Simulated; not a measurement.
# The (110) face of bcc W (8-atom slab): surface electronic structure, part 2 of 3

Wanted: the bands by layer, the work function or ionisation potential, and valence spectra of the (110) face of bcc W (8-atom slab). Spin–orbit coupling is left out of the bands unless a step names it.

From the literature, measured:
- Work function, clean W(110), literature thermionic value: 5.25 eV (thermionic emission (literature); single crystal used for calibration; Literature thermionic value used here to calibrate the spectrometer). Quoted in “Viable thermionic emission from graphene-covered metals”, 2012, arxiv:1204.5260.
- Work function, clean W(110): 5.22 eV (Literature experimental value quoted in the paper's theory part, without source or temperature). Quoted in “Observation of hydrogen-induced Dzyaloshinskii-Moriya interaction and reversible switching of magnetic chirality”, 2021, arxiv:2103.01166.
- Band energy, binding energy below Fermi level of the linear surface-band crossing at kx = 0.80 A^-1, ky = 0 (a figure caption prints 0.84 eV instead): 0.96 eV (spin-resolved time-of-flight momentum microscopy (ARPES); clean W(110) single-crystal surface; Paper is inconsistent: a figure caption reportedly prints 0.84 eV for this crossing; described as an anomalous surface resonance.). “Spin texture of time-reversal symmetry invariant surface states on W(110)”, 2016, pmc:4942615.

DFT, PBEsol, plane-wave PAW, scalar-relativistic; PAW set soft_1.

So far: The structure; Relaxation.

In doubt: too few empty bands were carried (step 2), so the values of those runs are not to be relied on.

### Step 2. Relaxation (continued)

Relaxation path:

```
step  energy less that of the first step (eV)  largest force component (eV/Å)
   1                                   0.0000                          0.8161
   2                                   0.1091                          1.6229
   3                                  -0.0762                          0.2864
   4                                  -0.0803                          0.1052
   5                                  -0.0832                          0.0044
   6                                  -0.0832                          0.0046
```

Relaxation step 2 was tried and not accepted.

The run keeps the 8 symmetry operations that it works with, so distortions that break them were not tested.

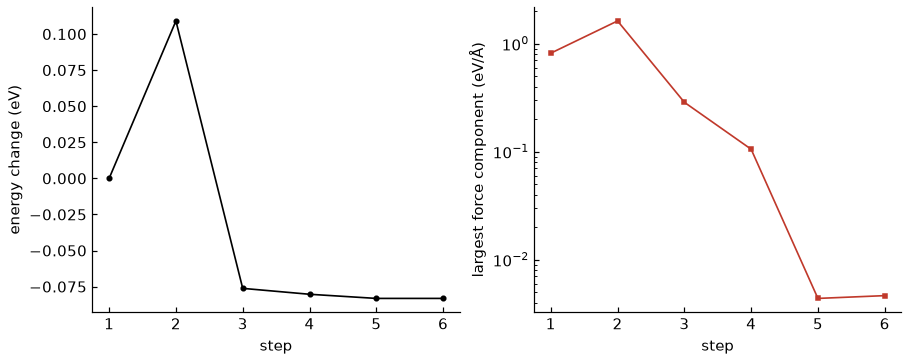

Energy and largest force along the relaxation.

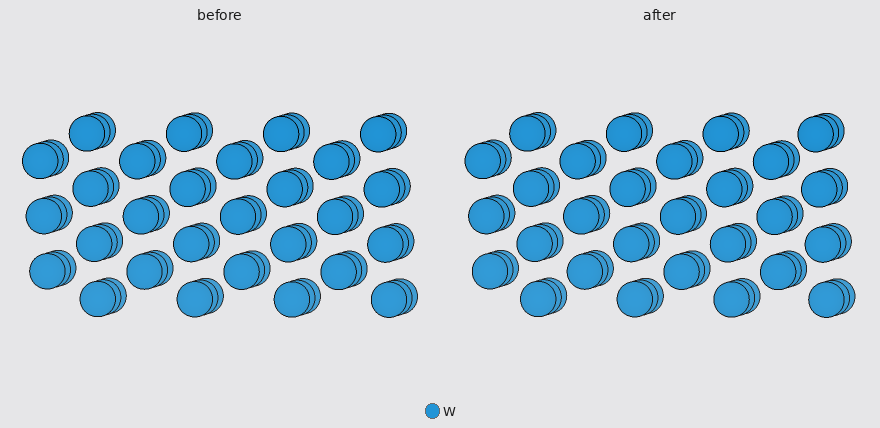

The structure before and after the relaxation, drawn at the same scale.

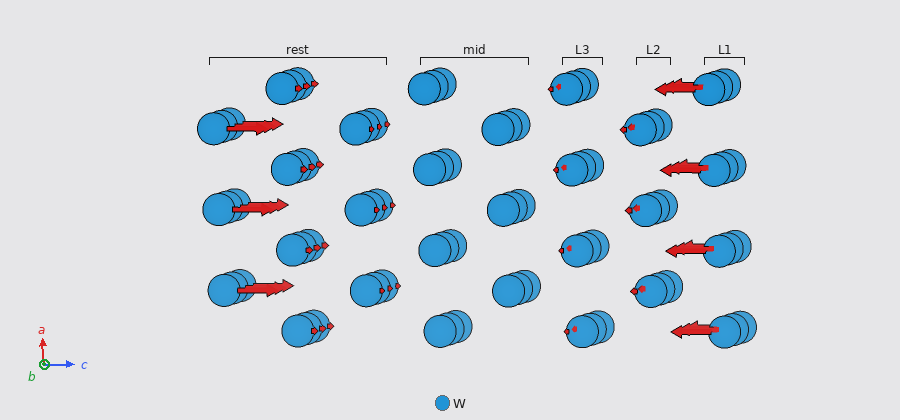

Displacements in the relaxation, exaggerated; the longest in the cell stands for 0.12 Å. 3×2×1 cells are drawn. Some periodic images of atoms are drawn too.

The atoms that moved most (Å):

```
atom     dx     dy      dz  length
  W1  0.000  0.000  -0.117   0.117
  W8  0.000  0.000   0.117   0.117
  W7  0.000  0.000   0.022   0.022
  W2  0.000  0.000  -0.022   0.022
  W6  0.000  0.000   0.016   0.016
  W3  0.000  0.000  -0.016   0.016
```

The relaxed structure:

```cif
data_structure
_symmetry_space_group_name_H-M 'P 1'
_symmetry_Int_Tables_number 1
_cell_length_a 3.1650
_cell_length_b 2.7410
_cell_length_c 29.6660
_cell_angle_alpha 90.000
_cell_angle_beta 90.000
_cell_angle_gamma 54.736
_cell_volume 210.13
loop_
_atom_site_label
_atom_site_type_symbol
_atom_site_fract_x
_atom_site_fract_y
_atom_site_fract_z
_atom_site_occupancy
W1 W 0.00000 0.00000 0.76009 1
W2 W 0.50000 0.00000 0.68786 1
W3 W 0.00000 0.00000 0.61262 1
W4 W 0.50000 0.00000 0.53772 1
W5 W 0.00000 0.00000 0.46228 1
W6 W 0.50000 0.00000 0.38738 1
W7 W 0.00000 0.00000 0.31214 1
W8 W 0.50000 0.00000 0.23991 1
```

This step gave:

| Quantity | Value |
| --- | --- |
| free energy | -82057.5155 eV |
| energy at zero smearing | -82057.4972 eV |
| smearing term TS | 0.03663 eV |
| Fermi energy | 11.58 eV |
| symmetry operations | 8 |
| work function, upper face | 4.856 eV |
| work function, lower face | 4.856 eV |

The relaxation ends 10 meV an atom lower, with a largest force component of 0.0046 eV/Å on the free atoms.

### Step 3. Bands by layer

This is the main run. States are solved along the surface zone's path and weighed by where they lie along the normal, since photoemission sees the top layers.

Contents of input.yaml:

```yaml
crystal:
  lattice:
    - [3.165, 0.0, 0.0]
    - [1.5825, 2.2379929625, 0.0]
    - [0.0, 0.0, 29.6659507372]
  atoms:
    - { symbol: W, position: [0.0, 0.0, 0.7600934647] }
    - { symbol: W, position: [0.5, 0.0, 0.6878630106] }
    - { symbol: W, position: [0.0, 0.0, 0.6126243385] }
    - { symbol: W, position: [0.5, 0.0, 0.537719893] }
    - { symbol: W, position: [0.0, 0.0, 0.462280107] }
    - { symbol: W, position: [0.5, 0.0, 0.3873756615] }
    - { symbol: W, position: [0.0, 0.0, 0.3121369894] }
    - { symbol: W, position: [0.5, 0.0, 0.2399065353] }
kpoints:
  mp_grid: { grid: [16, 16, 1] }
scf:
  occupations: { method: fermi_dirac, width: 0.05 }
  n_extra_bands: 9
hamiltonian:
  xc: pbesol
  pseudopotentials: { kind: paw, paw: { folder: soft_1 }, xc_functional: pbe }
output:
  forces: true
  write_potential: true
  volumetric_format: []
  dos:
    projected: true
    de: 0.05
    e_range: [-30, 12]
    method: { smearing: { sigma: 0.15, scheme: gaussian } }
  eigenstates:
    kpoints:
      - [0.5, 0.0, 0.0]
      - [0.45, 0.0, 0.0]
      - [0.4, 0.0, 0.0]
      - [0.35, 0.0, 0.0]
      - [0.3, 0.0, 0.0]
      - [0.25, 0.0, 0.0]
      # [... 30 more points ...]
      - [0.44444444, -0.44444444, 0.0]
      - [0.47222222, -0.47222222, 0.0]
    e_range: [-8.0, 4.0]
    unfold:
      supercell_matrix: [[1, 0, 0], [0, 1, 0], [0, 0, 1]]
      layers:
        axis: 3
        edges: [0.105072, 0.349756, 0.39015, 0.60985, 0.650244, 0.894928]
```

Started as:

```console
$ dft run input.yaml --threads 4 --pin off --max-ram 11264MiB --backend cpu --events-out ev --progress --plain --runs-dir out
```

Numbers of over 12 decimals in the logs are rounded to 6 here.

The log of the run:

```text
[...]
Crystal: 8 atoms, lattice volume = 210.131 Å³
Basis set: ecut = 420 eV, 4153 PW (Γ), exchange–correlation on 48×40×400 points (8 copies of the dense FFT grid, shifted against one another)
Bands: 65, of which v1, the nominal top of the filled ones, is band 56 counted from 1 (55 counted from 0)
Symmetry: 8 space group operations
[...]
k-points: 73 of 256
[...]
SCF iter   1: F=—  HF=-82060.503560 eV  |F-HF|=—  |Δ(HF+E_count)|=         —  Δρ=5.25e-2  dr2=3.28e1  ethr=3.10e-3  ⟨swp⟩=9.8  Hψ=22990  notcnv=0  defer=1
[...]
SCF iter  11: F=-82057.512750 eV  HF=-82057.512750 eV  |F-HF|=2.69e-8  |Δ(HF+E_count)|=   7.19e-8  Δρ=1.71e-6  dr2=3.79e-8  ethr=8.93e-11  ⟨swp⟩=20.7  Hψ=41741  notcnv=0
SCF 1 converged in 11 iterations: F = -82057.512750 eV  dr2 = 3.79e-8
[...]
NSCF: frozen V_eff on 38 k-points
[...]
SCF converged after 11 iterations
Free energy (F): -82057.512750 eV
[...]
Internal energy: -82057.468467 eV  (E = F + TS)
E sigma→0 (E₀):  -82057.490608 eV
Entropy (-TS):   -0.044283 eV (-5.535 meV/atom)
Fermi energy:    11.528767 eV
[...]
--- Forces (eV/Å), atoms counted from 1 ---
  atom   1  W      0.00000000     0.00000000    -0.02069439
  atom   2  W      0.00000000     0.00000000     0.01530522
  atom   3  W      0.00000000     0.00000000    -0.01087265
  atom   4  W     -0.00000000     0.00000000    -0.08469713
  atom   5  W     -0.00000000     0.00000000     0.08469713
  atom   6  W      0.00000000     0.00000000     0.01087265
  atom   7  W      0.00000000     0.00000000    -0.01530522
  atom   8  W      0.00000000     0.00000000     0.02069439
  max |Σ_I F_I| component: 1.39e-17 eV/Å
--- Band table (eV; the first three rows and the last of 73) ---
  k-point 0: bands = [... 52 lower, 10.3414, 10.3668, 10.3688, 10.7349, 10.9824, 11.4958, 11.9168, 12.3261, ... 5 higher]
  k-point 1: bands = [... 52 lower, 10.3677, 10.3733, 10.4532, 10.6515, 10.6716, 11.4238, 11.4712, 11.7029, ... 5 higher]
  k-point 2: bands = [... 52 lower, 10.3119, 10.4014, 10.6715, 10.7450, 10.7457, 10.8531, 11.0094, 11.3007, ... 5 higher]
  k-point 72: bands = [... 52 lower, 9.8963, 10.1300, 10.6325, 10.6480, 10.6778, 11.3847, 12.0676, 12.8519, ... 5 higher]
```

Run time: 30 s. Hardware: 4 threads of Arm Neoverse V1, shared host; peak memory 1.1 GiB; 2 min of CPU time.

Numbers from this step:

* free energy: -82057.5127 eV
* energy at zero smearing: -82057.4906 eV
* smearing term TS: 0.04428 eV
* Fermi energy: 11.53 eV
* zero of energy: Fermi level
* share of occupied states in no projected shell: 0.0232 of the occupied states in the window
* DOS at the Fermi level: 5.324 states/eV/cell
* work function, upper face: 4.904 eV
* work function, lower face: 4.904 eV

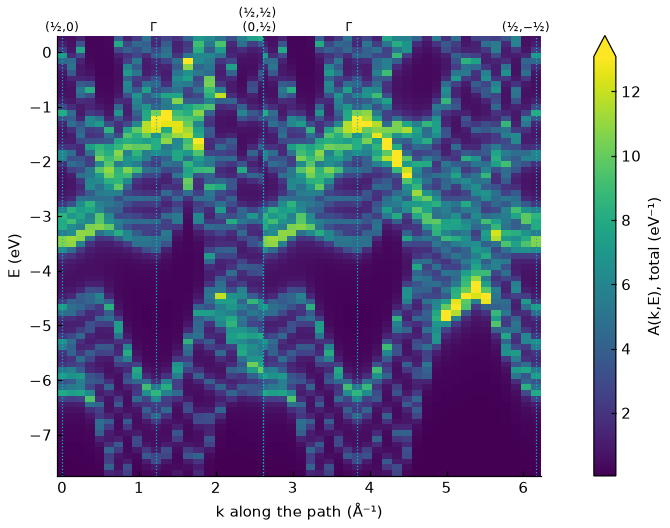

A(k,E), total over k along the path and E. Zero: Fermi level.

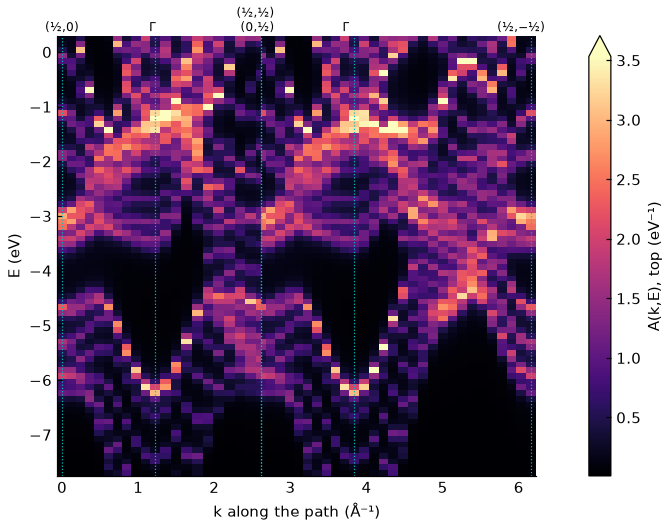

A(k,E), top over k along the path and E. Zero: Fermi level.

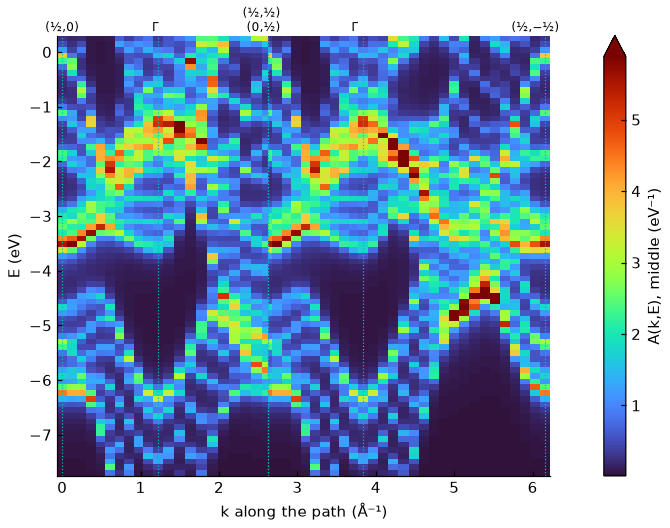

A(k,E), middle over k along the path and E. Zero: Fermi level.

Peaks of A(k,E) at the labelled points: for each region the eleven nearest the zero at most, each over 6 % of that point's highest, and the highest may be left out; weight and spread sum the levels within three half widths or 0.3 eV, so near peaks share levels. Peaks of the spectral function, the first 40 of 105 rows:

```
point  weight on  E (eV)  A (1/eV)  weight near the peak  rms spread of levels (eV)
(½,0)      total   -3.54     10.92                     4                      0.064
(½,0)      total   -3.44     11.23                     6                      0.166
(½,0)      total   -3.16     10.06                     6                      0.193
(½,0)      total   -2.96     9.558                     4                        0.1
(½,0)      total    -1.9     8.153                     2                          0
(½,0)      total   -1.12     8.179                     2                          0
(½,0)      total    -0.1     8.098                     2                          0
(½,0)        top   -5.34     2.109                 0.504                          0
(½,0)        top    -4.7     2.591                 0.634                          0
(½,0)        top   -3.42     1.938                 1.225                      0.164
(½,0)        top   -3.16     3.174                 1.722                      0.175
(½,0)        top   -2.96     3.281                 1.373                        0.1
(½,0)        top    -1.9     1.879                 0.458                          0
(½,0)        top   -1.12       2.2                  0.54                          0
(½,0)        top    -0.1     1.594                  0.39                          0
(½,0)     middle   -5.34     3.687                 0.896                          0
(½,0)     middle    -4.7     2.095                 0.495                          0
(½,0)     middle   -3.54     5.973                 1.989                      0.062
(½,0)     middle   -3.16     3.026                 1.754                      0.191
(½,0)     middle   -2.96     2.273                  1.02                      0.099
(½,0)     middle    -1.9     3.154                 0.777                          0
(½,0)     middle   -1.12      2.43                 0.589                          0
(½,0)     middle    -0.1     4.234                 1.056                          0
    Γ      total   -1.72      8.36                     3                      0.081
    Γ      total   -1.64     8.177                     6                       0.18
    Γ      total   -1.38     14.13                     8                       0.15
    Γ      total   -1.18     15.88                     7                      0.103
    Γ      total    -0.8     5.412                     2                      0.124
    Γ      total   -0.54     4.912                     2                      0.124
    Γ      total   -0.04      4.48                     1                          0
    Γ        top   -1.72     1.921                 0.608                      0.074
    Γ        top    -1.4     3.633                 2.073                      0.139
    Γ        top   -1.18     4.622                 1.932                      0.109
    Γ        top    -0.8     1.633                 0.557                      0.123
    Γ        top   -0.56     1.249                 0.557                      0.123
    Γ        top   -0.04      1.37                 0.307                          0
    Γ     middle   -1.72     3.521                 1.326                      0.082
    Γ     middle   -1.64     3.484                 2.456                      0.185
    Γ     middle   -1.34     5.338                 2.752                      0.151
    Γ     middle   -1.22     5.027                 2.282                       0.09
```

The DOS has structure finer than the step of the table below, so its rows give means over 1 eV, whole bins alone (the curve runs from -11.3 to -0.025 eV). Peaks (eV: height): total -4.7: 8.92, -3.2: 13.4, -1.9: 12.1; W 5d -4.7: 7.32, -3.2: 12.9, -1.9: 10.5; W 6s -5.8: 1.99, -5.3: 1.80, -1.9: 0.986; W 6p* -4.7: 0.177, -1.9: 0.576, -1.0: 0.506, -0.3: 0.500.

* holds the states left over by the projection beside any projected weight of its own. Table of DOS by E, zero at the Fermi level; means over each step; values in states/eV/cell:

```
E (eV)   total     W 5d    W 6s    W 6p*
   -10  0.0120        0  0.0119   9.1e-5
    -9   0.302  0.00252   0.294  0.00529
    -8   0.644   0.0282   0.596   0.0190
    -7    1.19    0.186   0.963   0.0403
    -6    4.09     2.36    1.64   0.0781
    -5    7.25     5.69    1.43    0.139
    -4    5.31     4.79   0.406    0.116
    -3    11.0     10.5   0.253    0.262
    -2    10.2     8.97   0.803    0.456
    -1    5.74     4.78   0.578    0.386
```

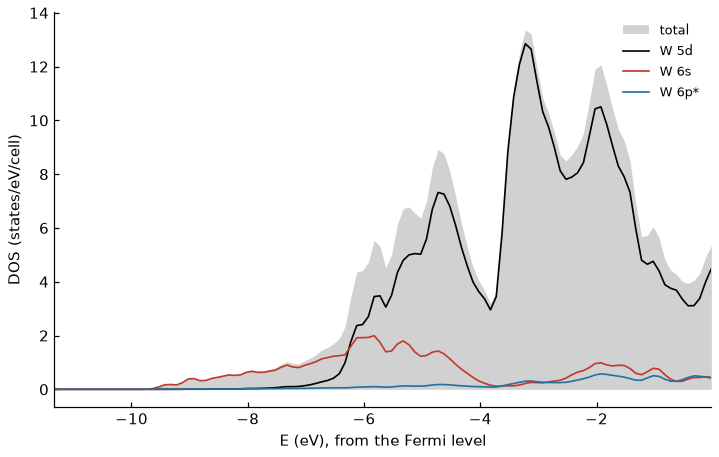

DOS, plotted against E.

Sums over each group's atoms; a table of it gives point samples, which can step over narrow peaks. The DOS of the group by E, zero at the Fermi level; 7 of 10 lines; values in states/eV:

```
E (eV)  other layers: W 5d  middle: W 5d  layer 3: W 5d  layer 2: W 5d  layer 1: W 5d  other layers: W 6s  middle: W 6s
   -10                   0             0              0              0              0              4.4e-5        6.6e-5
    -8             0.00887       0.00807        0.00307        0.00361        0.00220               0.223         0.163
    -6               0.928         0.791          0.422          0.370          0.136               0.702         0.532
    -4                1.38         0.809          0.424          0.537          0.418               0.131        0.0437
    -2                3.56          2.89           1.33          0.954           1.28               0.317         0.273
```

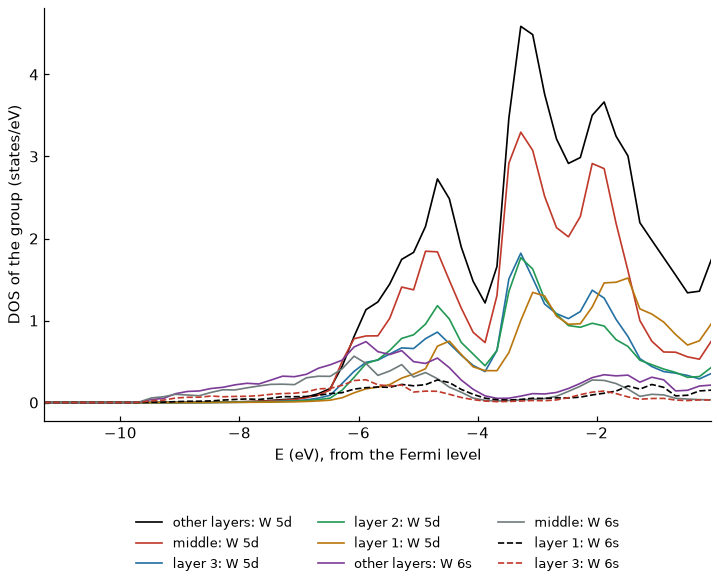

DOS of the group against E.

This run's widths, added to any smearing of the DOS itself: Gaussian 0.6 eV, Lorentzian 0.2 eV plus 0.08 an eV of depth. Intensity against binding energy, zero at the Fermi level; values in % of the maximum within 13 eV:

```
binding energy (eV)  21.2 eV  40.8 eV  60 eV  1486.7 eV  5950 eV
                 -1     2.84     3.03   3.04       2.84     2.93
                  0     24.8     28.2   28.2       24.4     25.0
                  1     57.5     64.4   64.5       56.7     58.2
                  2     94.4     96.8   96.9       94.7     96.4
                  3     99.9     99.8   99.8       99.9     99.9
                  4     58.2     57.9   58.0       59.0     60.4
                  5     52.4     50.9   51.2       55.0     59.3
                  6     25.6     24.2   24.4       28.8     34.2
                  7     6.86     6.49   6.67       8.90     12.5
                  8     2.59     2.50   2.61       3.86     6.15
                  9     1.37     1.33   1.39       2.03     3.24
                 10    0.868    0.852  0.870       1.08     1.47
                 11    0.616    0.607  0.614      0.704    0.862
```

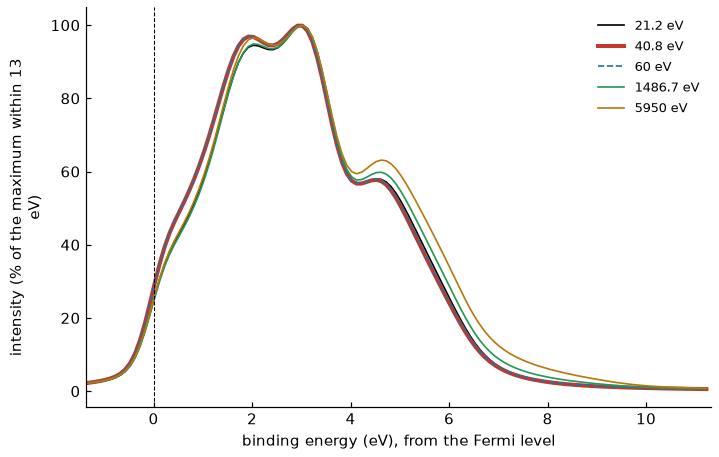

Intensity against binding energy.

Maxima picked by a test of local sharpness, so broad peaks and shoulders can be missing; peaks within 0.45 eV of a curve's cut are left out. Valence peaks, by row:

```
photon energy (eV)  binding energy (eV)  height (% of the maximum within 13 eV)  main shell  its share (%)
              21.2                 4.55                                   58.02        W 5d           99.7
              21.2                    3                                     100        W 5d          99.72
              21.2                 2.05                                   94.54        W 5d          99.52
              40.8                  4.5                                   57.75        W 5d           99.8
              40.8                 2.95                                     100        W 5d          99.87
              40.8                 1.95                                   96.95        W 5d          99.78
                60                  4.5                                   57.92        W 5d          99.45
                60                 2.95                                     100        W 5d          99.82
                60                 1.95                                   97.01        W 5d          99.66
              1487                  4.6                                   59.85        W 5d          95.96
              1487                    3                                     100        W 5d          98.99
              1487                 2.05                                    94.9        W 5d          97.92
              5950                 4.65                                   63.16        W 5d          89.12
              5950                    3                                     100        W 5d          97.27
              5950                 2.05                                   96.57        W 5d          94.44
```

The planar mean, electrostatic potential oscillates, so the rows of the table below give means over windows of 2.22 Å about each position, cut where the curve ends. Its maxima inside the range that stand out by 2 % of the span (Å: eV): 8.2: -3.59, 10.4: -2.78, 12.6: -2.79, 14.8: -2.65, 17.1: -2.79, 19.3: -2.78, 21.5: -3.59. Its minima: 7.1: -18.2, 9.2: -18.6, 11.4: -18.5, 13.6: -18.5, 16.0: -18.5, 18.2: -18.5, 20.5: -18.6, 22.5: -18.2.

From the Fermi level. Planar mean, electrostatic potential against z; means over each step:

```
z (Å)  planar mean, electrostatic potential (eV)
 1.11                                       4.90
 3.33                                       4.89
 5.55                                      0.699
 7.77                                      -11.8
 9.99                                      -11.4
12.21                                      -11.4
14.43                                      -11.2
16.65                                      -11.4
18.87                                      -11.3
21.09                                      -12.0
23.31                                      -7.08
25.53                                       4.76
27.75                                       4.90
```

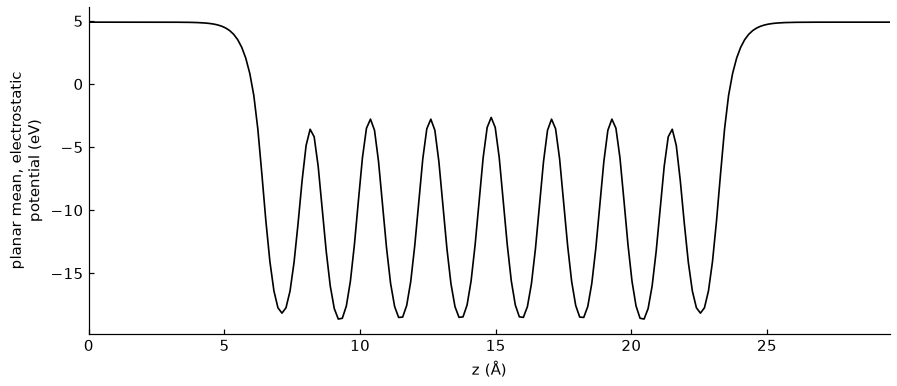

Planar mean, electrostatic potential, plotted against z.

(Part 2 of 3 ends here.)

[Logs are printed without paths, hosts, clocks, repeated set-up lines and the standing remarks that a program may print on its own settings, such as how far it seeks lower states.]

[Hosts, paths, dates, database ids (printed as entryN), source tags and the programs' standing remarks are cut or masked in the printed files.]

[Maps of the electrostatic potential energy from the program leave out the sawtooth potential of an applied field or a dipole correction, so their vacuum need not be flat; work functions include it.]
